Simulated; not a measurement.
# TiTe2 (P-3m1): Migdal–Eliashberg transition temperature

What Tc do the phonons of TiTe2 (P-3m1) give, and how does it depend on μ*? The cell shown first is a relaxed one, from steps not shown here.

Calculated with an electronic-structure code; DFT PBE, scalar-relativistic, plane waves, PAW.

## 1. The cell after earlier relaxation steps

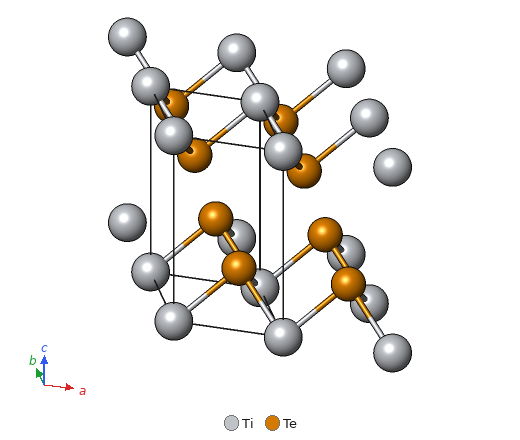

The starting structure, seen from a free direction (titanium light grey, tellurium orange). 2×2×1 cells are drawn. Bonds to atoms that aren't drawn are left out. Some periodic images of atoms are drawn too.

## 2. Coupling and resistivity: q 3×3×1, k 6×6×3, scattering 12×12×8

The run that gives the couplings also evaluates McMillan's and Allen and Dynes's formulas and, where asked, the Eliashberg equations, over a range of μ*.

Input file input.yaml:

```yaml
crystal:
  lattice:
    - [3.7801644719, 0.0, 0.0]
    - [-1.890082236, 3.2737184632, 0.0]
    - [0.0, 0.0, 6.7699666256]
  atoms:
    - { symbol: Ti, position: [0.0, 0.0, 0.0] }
    - { symbol: Te, position: [0.6666666667, 0.3333333333, 0.2542644436] }
    - { symbol: Te, position: [0.3333333333, 0.6666666667, 0.7457355564] }
kpoints:
  mp_grid: { grid: [6, 6, 3] }
hamiltonian:
  xc: pbe
scf:
  occupations: { method: methfessel_paxton, width: 0.2 }
output:
  eigenvalues: true
phonons:
  method: dfpt
  qmesh: [3, 3, 1]
  temperatures: { t_max: 1000, t_step: 50 }
  qpath:
    path:
      - [[0.0, 0.0, 0.0], [0.5, 0.0, 0.0], [0.33333333, 0.33333333, 0.0], [0.0, 0.0, 0.0], [0.0, 0.0, 0.5], [0.5, 0.0, 0.5], [0.33333333, 0.33333333, 0.5], [0.0, 0.0, 0.5]]
      - [[0.5, 0.0, 0.5], [0.5, 0.0, 0.0]]
      - [[0.33333333, 0.33333333, 0.5], [0.33333333, 0.33333333, 0.0]]
    npoints: 10
  electrical_resistivity:
    mesh: [12, 12, 8]
    temperatures: [20.0, 50.0, 77.0, 100.0, 150.0, 200.0, 300.0, 400.0, 600.0, 800.0]
  superconductivity: { mesh: [12, 12, 8] }
```

Started as:

```bash
dft run input.yaml --threads 4 --pin off --max-ram 10240MiB --backend cpu --events-out ev --progress --plain --runs-dir out
```

Numbers of over 12 decimals in the logs are rounded to 6 here.

Output:

```text
Engine: dft, aarch64-unknown-linux-gnu
Pseudopotentials: kind: paw
Pseudopotential: Ti, paw, valence charge 12, recommended cutoff 420 eV (normal), Ti.paw
Pseudopotential: Te, paw, valence charge 16, recommended cutoff 420 eV (normal), Te.paw
Functional definition: PBE
  parameter kappa = 0.804
  parameter beta = 0.066725
  exchange = pbe_x(kappa = kappa, mu = beta*pi^2/3)
  correlation = pbe_c(beta = beta)
Crystal: 3 atoms, lattice volume = 83.780 Å³
Basis set: ecut = 420 eV, 1619 PW (Γ), exchange–correlation on 54×54×96 points (8 copies of the dense FFT grid, shifted against one another)
Bands: 27, of which v1, the nominal top of the filled ones, is band 22 counted from 1 (21 counted from 0)
Symmetry: 12 space group operations
k-points: 17 of 108
Non-local potential: Ti, projectors of the file, l = 0: 3, l = 1: 2, l = 2: 3, l = 3: 1
Non-local potential: Te, projectors of the file, l = 0: 2, l = 1: 2, l = 2: 2, l = 3: 2
PAW form: soft (Blöchl's): semilocal exchange-correlation on the pseudo side does not see the compensation charge
PAW one-centre angular grid: Ti, 590 points (default); XC on 64 Gauss nodes
PAW one-centre angular grid: Te, 590 points (default); XC on 64 Gauss nodes
Initial density: superposition of atomic densities (neutral atoms: chi_scale 0, normalization atom), corrected by the library's trained network
Initial wavefunctions: pseudopotential atomic-orbital guess
Functional: x = pbe(κ = 0.804, μ = 0.219515), c = pbe(β = 0.066725)
SCF iter   1: F=—  HF=-16461.676211 eV  |F-HF|=—  |Δ(HF+E_count)|=         —  Δρ=3.73e-3  dr2=1.83e-2  ethr=1.77e-3  ⟨swp⟩=5.4  Hψ=1962  notcnv=0
preconditioner: auto → LDOS  [metal: Δε(μ)=0.042 eV  Ē_g=6.220 eV  σ=0.200 eV  W_gap=0.17  n_scr=22 (ndim 8)  ℏωp=16.2 eV  f_vac=0.023  D(μ)=1.87/eV (n_scr^D=10)  β→1.0]
SCF iter   2: F=—  HF=-16461.676064 eV  |F-HF|=—  |Δ(HF+E_count)|=   1.47e-4  S|Δr|=    0.00e0  Δρ=3.68e-3  dr2=2.06e-2  ethr=4.16e-5  ⟨swp⟩=2.0  Hψ=930  notcnv=0
SCF iter   3: F=—  HF=-16461.673790 eV  |F-HF|=—  |Δ(HF+E_count)|=   2.27e-3  S|Δr|=    0.00e0  Δρ=6.59e-4  dr2=5.05e-4  ethr=4.16e-5  ⟨swp⟩=2.2  Hψ=727  notcnv=0
SCF iter   4: F=—  HF=-16461.673728 eV  |F-HF|=—  |Δ(HF+E_count)|=   6.25e-5  S|Δr|=    0.00e0  Δρ=1.17e-4  dr2=1.51e-5  ethr=1.15e-6  ⟨swp⟩=2.9  Hψ=867  notcnv=0
SCF iter   5: F=—  HF=-16461.673712 eV  |F-HF|=—  |Δ(HF+E_count)|=   1.57e-5  S|Δr|=    0.00e0  Δρ=3.74e-5  dr2=1.85e-6  ethr=3.44e-8  ⟨swp⟩=2.0  Hψ=814  notcnv=0
SCF iter   6: F=—  HF=-16461.673715 eV  |F-HF|=—  |Δ(HF+E_count)|=   2.79e-6  S|Δr|=    0.00e0  Δρ=8.68e-6  dr2=6.19e-8  ethr=4.19e-9  ⟨swp⟩=2.0  Hψ=817  notcnv=0
SCF iter   7: F=—  HF=-16461.673715 eV  |F-HF|=—  |Δ(HF+E_count)|=   3.01e-8  S|Δr|=    0.00e0  Δρ=2.02e-6  dr2=2.15e-9  ethr=1.41e-10  ⟨swp⟩=3.0  Hψ=879  notcnv=0
SCF iter   8: F=—  HF=-16461.673715 eV  |F-HF|=—  |Δ(HF+E_count)|=   2.34e-9  S|Δr|=    0.00e0  Δρ=4.38e-7  dr2=1.53e-10  ethr=4.89e-12  ⟨swp⟩=2.0  Hψ=814  notcnv=0
SCF iter   9: F=—  HF=-16461.673715 eV  |F-HF|=—  |Δ(HF+E_count)|=  3.64e-12  S|Δr|=    0.00e0  Δρ=1.02e-7  dr2=1.10e-11  ethr=1.00e-12  ⟨swp⟩=3.0  Hψ=869  notcnv=0
SCF iter  10: F=-16461.673715 eV  HF=-16461.673715 eV  |F-HF|=1.09e-11  |Δ(HF+E_count)|=  3.64e-12  S|Δr|=    0.00e0  Δρ=1.56e-8  dr2=2.10e-13  ethr=1.00e-12  ⟨swp⟩=5.3  Hψ=1669  notcnv=0
SCF 1 converged in 10 iterations: F = -16461.673715 eV  dr2 = 2.10e-13
  greatest PAW one-centre occupation: 0.999 electrons in one spin orbital (limit 2), on the Ti atom at site 0 (counted from 0), in its partial waves of l = 0
phonons: the bands overlap, so this run is a metal and interpolates without the dipole-dipole term. If the crystal is really an insulator or semiconductor, its LO-TO splitting is missing
NSCF: frozen V_eff on 17 k-points
NSCF: frozen V_eff on 34 k-points
DFPT response loops at q = (0, 0, 0) (fractional): preconditioner auto → Kerker (q_TF=auto, 2.451 Å⁻¹) (partly filled bands, converged f_vac=0.022); β = 1.00, the filter's whole step (`scf.mixing.beta` (0.50) is not read by the response loops under this deck's `scf.mixing.preconditioner`; to damp them name `kerker` or `kerker_dos`, under which they read `scf.mixing.beta`, and type it under 1.00, their step now; both keys bind the ground state too); Broyden in place of MSR1
NSCF: frozen V_eff on 126 k-points
DFPT response loops at q = (0, 0.333333, 0) (fractional): mixed as the last ones told, above
NSCF: frozen V_eff on 114 k-points
DFPT response loops at q = (0.333333, 0.333333, 0) (fractional): mixed as the last ones told, above
SCF iter   1: F=—  HF=-16461.676211 eV  |F-HF|=—  |Δ(HF+E_count)|=         —  Δρ=3.73e-3  dr2=1.83e-2  ethr=1.77e-3  ⟨swp⟩=5.4  Hψ=1962  notcnv=0
SCF iter   2: F=—  HF=-16461.676064 eV  |F-HF|=—  |Δ(HF+E_count)|=   1.47e-4  S|Δr|=    0.00e0  Δρ=3.68e-3  dr2=2.06e-2  ethr=4.16e-5  ⟨swp⟩=2.0  Hψ=930  notcnv=0
SCF iter   3: F=—  HF=-16461.673790 eV  |F-HF|=—  |Δ(HF+E_count)|=   2.27e-3  S|Δr|=    0.00e0  Δρ=6.59e-4  dr2=5.05e-4  ethr=4.16e-5  ⟨swp⟩=2.2  Hψ=727  notcnv=0
SCF iter   4: F=—  HF=-16461.673728 eV  |F-HF|=—  |Δ(HF+E_count)|=   6.25e-5  S|Δr|=    0.00e0  Δρ=1.17e-4  dr2=1.51e-5  ethr=1.15e-6  ⟨swp⟩=2.9  Hψ=867  notcnv=0
SCF iter   5: F=—  HF=-16461.673712 eV  |F-HF|=—  |Δ(HF+E_count)|=   1.57e-5  S|Δr|=    0.00e0  Δρ=3.74e-5  dr2=1.85e-6  ethr=3.44e-8  ⟨swp⟩=2.0  Hψ=814  notcnv=0
SCF iter   6: F=—  HF=-16461.673715 eV  |F-HF|=—  |Δ(HF+E_count)|=   2.79e-6  S|Δr|=    0.00e0  Δρ=8.68e-6  dr2=6.19e-8  ethr=4.19e-9  ⟨swp⟩=2.0  Hψ=817  notcnv=0
SCF iter   7: F=—  HF=-16461.673715 eV  |F-HF|=—  |Δ(HF+E_count)|=   3.01e-8  S|Δr|=    0.00e0  Δρ=2.02e-6  dr2=2.15e-9  ethr=1.41e-10  ⟨swp⟩=3.0  Hψ=879  notcnv=0
SCF iter   8: F=—  HF=-16461.673715 eV  |F-HF|=—  |Δ(HF+E_count)|=   2.34e-9  S|Δr|=    0.00e0  Δρ=4.38e-7  dr2=1.53e-10  ethr=4.89e-12  ⟨swp⟩=2.0  Hψ=814  notcnv=0
SCF iter   9: F=—  HF=-16461.673715 eV  |F-HF|=—  |Δ(HF+E_count)|=  3.64e-12  S|Δr|=    0.00e0  Δρ=1.02e-7  dr2=1.10e-11  ethr=1.00e-12  ⟨swp⟩=3.0  Hψ=869  notcnv=0
SCF iter  10: F=-16461.673715 eV  HF=-16461.673715 eV  |F-HF|=1.09e-11  |Δ(HF+E_count)|=  3.64e-12  S|Δr|=    0.00e0  Δρ=1.60e-8  dr2=2.25e-13  ethr=1.00e-12  ⟨swp⟩=2.1  Hψ=899  notcnv=0
SCF 2 converged in 10 iterations: F = -16461.673715 eV  dr2 = 2.25e-13
NSCF: frozen V_eff on 131 k-points
SCF converged after 10 iterations
Stability not checked: this state was not tested for a lower state beside it, because cold or Methfessel-Paxton smearing, or corrected tetrahedra, fill the levels in a way that the test cannot read (fill_not_monotonic; see scf.lower_state_search)
Free energy (F): -16461.673715 eV
Harris-Foulkes:  -16461.673715 eV  (|F-HF|=1.09e-11)
Internal energy: -16461.670256 eV  (E = F + TS)
E sigma→0 (E₀):  -16461.672850 eV
Entropy (-TS):   -0.003459 eV (-1.153 meV/atom)
Fermi energy:    9.576139 eV
--- Per-component energies (eV) ---
  E_band       = -695.215151
  E_kinetic    = 632.347327
  E_local      = -3658.972647  (includes V_loc(G=0)·N_el)
  E_nonlocal   = -612.031456
  E_hartree    = 2102.463010
  E_xc         = -346.130865
  E_vxc        = -330.366503  (∫ρ·V_xc dr)
  E_paw        = -10372.524242  (= ΣΔE_a)
  E_vpaw       = -931.117702  (= ΣTr[D̂ρ^β])
  E_aug_tail   = -0.000207  (compensation charges beyond the density's cutoff)
  E_ewald      = -4206.821177
  E_smearing   = -0.003459  (= −TS)
  E_closure    = 0.000000  (closes the sum)
  Σ components = -16461.673715   (vs F -16461.673715, Δ=0.00e0)
--- Band table (eV; the first three rows and the last of 17) ---
  k-point 0: bands = [... 18 lower, 8.0235, 9.7839, 9.9494, 10.0241, 10.0241, 10.6901, 10.6901, 12.7502, ... 1 higher]
  k-point 1: bands = [... 18 lower, 8.0558, 8.0558, 10.0193, 10.0193, 10.4931, 10.5349, 10.5349, 12.9652, ... 1 higher]
  k-point 2: bands = [... 18 lower, 8.0532, 8.4089, 9.3825, 9.5968, 9.8833, 10.6628, 10.9448, 12.2212, ... 1 higher]
  k-point 16: bands = [... 18 lower, 5.8104, 6.7710, 7.7408, 7.7408, 10.6129, 10.7134, 10.7134, 12.2447, ... 1 higher]
--- Phonons (Γ-DFPT): 4 representative perturbations + reference (Σ response iterations 20) ---
  ASR residual: 1.169e-5 → 0.000e0 eV/Å²; symmetrization residual: 6.948e-7 eV/Å²
  ASR residual per site (eV/Å²): 1.17e-5 3.88e-6 3.88e-6
  Γ frequencies (cm⁻¹): 0.00 0.00 0.00 94.27 94.27 135.02 170.47 170.47 263.66
--- Phonons (arbitrary-q DFPT): 3 irreducible q on the 3×3×1 mesh ---
  q = [0.0000, 0.0000, 0.0000] (star 1, of the zone-centre solve; hermiticity 1.35e-7, symmetrization 8.43e-11): -0.00 -0.00 0.00 94.27 94.27 135.02 170.47 170.47 263.66
  q = [0.0000, 0.3333, 0.0000] (star 6, 6 solved perturbations on 63 of 108 k-point pairs; hermiticity 1.43e-7, symmetrization 2.10e-10): 63.78 67.55 84.11 95.60 117.37 125.41 129.00 205.62 236.34
  q = [0.3333, 0.3333, 0.0000] (star 2, 4 solved perturbations in 162 linear systems a pass and spin channel, the states on 57 of 108 k-point pairs; hermiticity 3.28e-8, symmetrization 8.19e-9): 84.59 84.59 86.44 114.02 114.02 127.86 203.61 223.72 223.72
  sum rule: each row above includes the acoustic sum rule's correction from the zone centre's row sums; it moved no ω² by more than (0.26 cm⁻¹)²
  mesh force constants: q→R imaginary residual 0.00e0; ASR residual 1.169e-5 → 0.000e0 eV/Å²; symmetrization residual 6.217e-15 eV/Å²
  interpolated dispersion: 93 rows × 9 modes
  density of states and harmonic sums: on the 21×21×9 q-mesh, interpolated from the force constants of a 3×3×1 supercell (no non-analytic term)
  largest difference from the sums on the solved wave vectors: F 8.29e-2 eV, S 1.12e-4 and C_V 2.87e-5 eV/K
  zero-point energy: 0.071063 eV/cell   skipped modes (ω ≤ 0): 3   left out of the sums: 8.40e-5 of the cell's modes: C_V's classical limit lies that fraction below 3 k_B per atom; for a crystal, a wire or a layer, F and S can be off by more, and a phonons.interpolated_qmesh denser along its periods is the remedy for the sampling
--- Electrical resistivity: potentials and phonons of a 3×3×1 supercell ---
  scattering by harmonic phonons alone, with no dipole-dipole term; scattering by other electrons, impurities, surfaces and spin disorder is left out, and so is spin–orbit coupling
  the resistivity is that of a variational response, whose dependence on the energy is improved iteratively
  at the Fermi level of each mesh (of a tensor a third of its trace):
           mesh   spin    states/(eV spin)  plasma energy (eV)         λ      λ_tr    ħω_log (meV)
        12×12×8                     0.7424              2.4675    0.3084    0.4381          14.135
          6×6×4                     0.7112              1.9399    0.2789    0.3832          14.684
  resistivity on the deck's mesh, µΩ·cm:
     T (K)       trace/3  mesh converged            xx            yy            zz    lowest order   relaxation time
     20.00     3.6681e-1              no     1.5551e-1     1.5551e-1     7.8941e-1       6.1527e-1         4.0321e-1
     50.00      7.6411e0              no      3.7791e0      3.7791e0      1.5365e1        9.6487e0          7.4451e0
     77.00      1.9998e1              no      1.0461e1      1.0461e1      3.9073e1        2.2891e1          1.9091e1
    100.00      3.1250e1              no      1.6675e1      1.6675e1      6.0399e1        3.4506e1          2.9632e1
    150.00      5.3618e1              no      2.9624e1      2.9624e1      1.0161e2        5.7317e1          5.0494e1
    200.00      7.2548e1              no      4.1591e1      4.1591e1      1.3446e2        7.6651e1          6.8016e1
    300.00      1.0344e2              no      6.3402e1      6.3402e1      1.8350e2        1.0891e2          9.6305e1
    400.00      1.2916e2              no      8.3279e1      8.3279e1      2.2092e2        1.3663e2          1.1967e2
    600.00      1.7235e2              no      1.1885e2      1.1885e2      2.7936e2        1.8525e2          1.5874e2
    800.00      2.0855e2              no      1.5028e2      1.5028e2      3.2508e2        2.2838e2          1.9147e2
  mean free path at 20 K (of a tensor a third of its trace): 2303 nm by what each carries, 1570 by the Fermi surface alone
  mean free path at 50 K (of a tensor a third of its trace): 90.5 nm by what each carries, 68.3 by the Fermi surface alone
  Hall coefficient in a weak field at 50 K (a third of the trace): 4.856e-10 m³/C (as a tensor it moves by 40.1 % between the two finest meshes); by each state's relaxation time: (none: it, or that of a finer mesh, parts from a neighbouring mesh's by over half of the finer one's); by a constant relaxation time: 5.050e-10 m³/C
  mean free path at 77 K (of a tensor a third of its trace): 30.9 nm by what each carries, 25.3 by the Fermi surface alone
  Hall coefficient in a weak field at 77 K (a third of the trace): 3.808e-10 m³/C (as a tensor it moves by 49.5 % between the two finest meshes); by each state's relaxation time: (none: it, or that of a finer mesh, parts from a neighbouring mesh's by over half of the finer one's); by a constant relaxation time: 5.043e-10 m³/C
  mean free path at 100 K (of a tensor a third of its trace): 18.8 nm by what each carries, 16.0 by the Fermi surface alone
  mean free path at 150 K (of a tensor a third of its trace): 10.5 nm by what each carries, 9.14 by the Fermi surface alone
  mean free path at 200 K (of a tensor a third of its trace): 7.61 nm by what each carries, 6.63 by the Fermi surface alone
  mean free path at 300 K (of a tensor a third of its trace): 5.30 nm by what each carries, 4.51 by the Fermi surface alone
  mean free path at 400 K (of a tensor a third of its trace): 4.26 nm by what each carries, 3.54 by the Fermi surface alone
  mean free path at 600 K (of a tensor a third of its trace): 3.21 nm by what each carries, 2.60 by the Fermi surface alone
  mean free path at 800 K (of a tensor a third of its trace): 2.66 nm by what each carries, 2.12 by the Fermi surface alone
  the resistivity times a path that all electrons share, by the Fermi surface of the deck's mesh alone (a third of the trace): 4.713e-15 Ω·m²
  not converged in the mesh (λ; λ_tr; the resistivity at 20 K by 44.22 %; the resistivity at 50 K by 87.22 %; the resistivity at 77 K by 75.99 %; the resistivity at 100 K by 71.59 %; the resistivity at 150 K by 66.47 %; the resistivity at 200 K by 66.18 %; the resistivity at 300 K by 64.68 %; the resistivity at 400 K by 64.52 %; the resistivity at 600 K by 62.80 %; the resistivity at 800 K by 60.18 %): between neighb [...]
  vibrations of 9 cells: unjudged by the run; compare a larger repeat
  the changes of the potential over all sites missed a rigid shift's by 0.00 % (the site terms' by 0.01 %)
  between the force constants' wavevectors the phonons are obtained by Fourier interpolation alone: along a vector of fewer than three repeats the shortest translation of the supercell is 6.770 Å, and under 7.500 Å the phonon self-energy is left out by default: enlarge phonons.supercell (under dfpt, phonons.qmesh)
--- Superconductivity: potentials and phonons of a 3×3×1 supercell ---
           mesh         λ    ħω_log (meV)  μ* declared at (meV)
        12×12×8    0.3084          14.135               16.660
          6×6×4    0.2789          14.684               16.944
  λ by the species' shares of the modes' patterns: Ti 0.1350, Te 0.1734
  with the Fermi level up to 33.0 meV (the hardest mode) off, states and modes as they are: density of states 0.6792 to 1.5607 /eV of one spin and cell, λ 0.2892 to 0.3879
  transition temperature on the deck's mesh (K), isotropic and anisotropic, restricted to the Fermi surface (FSR) and over the full bandwidth (FBW), and the last with the density of states resolved in a narrower window:
        μ*   McMillan   Allen–Dynes      iso. FSR      iso. FBW    aniso. FSR    aniso. FBW  narrow window
      0.08      0.230         0.233         0.210         0.210         0.375         0.375          0.374
      0.10      0.103         0.104    none_found    none_found         0.203         0.201          0.202
      0.12      0.037         0.037    none_found    none_found    none_found    none_found     none_found
      0.13      0.019         0.019    none_found    none_found    none_found    none_found     none_found
      0.14      0.009         0.009    none_found    none_found    none_found    none_found     none_found
      0.16      0.001         0.001    none_found    none_found    none_found    none_found     none_found
      0.20      0.000         0.000    none_found    none_found    none_found    none_found     none_found
  none_found: no transition down to 0.1 K
  isotope coefficients −∂ln Tc/∂ln M under μ* = 0.13, the force constants as they are, of the isotropic transitions restricted to the Fermi surface and over the full bandwidth: Ti - and -, Te - and -
  gaps at the Fermi level over the full bandwidth under μ* = 0.1, 0.050 K: 0.010 to 0.049 meV
  not converged in the mesh (λ): between neighbouring meshes, the two finest first, λ moves by 9.56 % and the anisotropic transition temperature over the full bandwidth at μ* = 0.13 by nothing (neither mesh has one); converged means that the two finest part by at most 2.00 % and 5.00 %
  vibrations of 9 cells: unjudged by the run; compare a larger repeat
  the changes of the potential over all sites missed a rigid shift's by 0.00 % (the site terms' by 0.01 %)
  between the force constants' wavevectors the phonons are obtained by Fourier interpolation alone: along a vector of fewer than three repeats the shortest translation of the supercell is 6.770 Å, and under 7.500 Å the phonon self-energy is left out by default: enlarge phonons.supercell (under dfpt, phonons.qmesh)
```

Elapsed: 95 s, on 4 threads of Arm Neoverse V1, shared host; peak memory 0.92 GiB.

The column dr2 measures how far the density is from self-consistency, as an energy; F and HF (Harris–Foulkes) agree once it is small.

This step gave:

| Quantity | Value |
| --- | --- |
| volume per atom | 27.93 Å³ |
| metallic on mesh | yes |
| gap on the k-mesh | 0 eV |
| zero point energy | 0.07106 eV/cell |
| share of imaginary modes in the plain interpolation between solved wavevectors | 0 |
| highest frequency, solved or plainly interpolated | 266 cm⁻¹ |
| Debye temperature (second moment) | 260 K |
| resistivity at 300 K | 103.4 μΩ cm, mean of the axes |
| coupling constant λ | 0.3084 |
| density of states at the Fermi level | 0.7424 states/eV a spin and cell |
| log mean phonon energy ħω_log | 14.13 meV |
| transport coupling constant λ_tr | 0.4891, 0.4891, 0.3362 (xx, yy, zz) |
| Drude plasma energy | 2.895, 2.895, 1.226 eV (xx, yy, zz) |
| resistivity times mean free path | 28.27, 28.27, 84.85 × 10⁻¹⁶ Ω m² (xx, yy, zz) |
| second-moment phonon energy ħω₂ | 16.66 meV |

An empty cell: under 1 mK by a formula, or no transition down to the floor of the Eliashberg search. Transition temperatures:

```tsv
μ*	McMillan Tc (K)	Allen–Dynes Tc (K)	isotropic Fermi-surface Tc (K)	isotropic full bandwidth Tc (K)	anisotropic Fermi-surface Tc (K)	anisotropic full bandwidth Tc (K)	anisotropic narrow window Tc (K)
0.08	0.23	0.233	0.21	0.21	0.375	0.375	0.374
0.1	0.103	0.104	-	-	0.203	0.201	0.202
0.12	0.0366	0.0369	-	-	-	-	-
0.13	0.0193	0.0195	-	-	-	-	-
0.14	0.00917	0.00925	-	-	-	-	-
0.16	0.00131	0.00132	-	-	-	-	-
0.2	-	-	-	-	-	-	-
```

[end of part 1 of 2]

[Logs are printed without paths, hosts, clocks, repeated set-up lines and the standing remarks that a program may print on its own settings, such as how far it seeks lower states.]

[Hosts, paths, dates, database ids (printed as entryN), source tags and the programs' standing remarks are cut or masked in the printed files.]
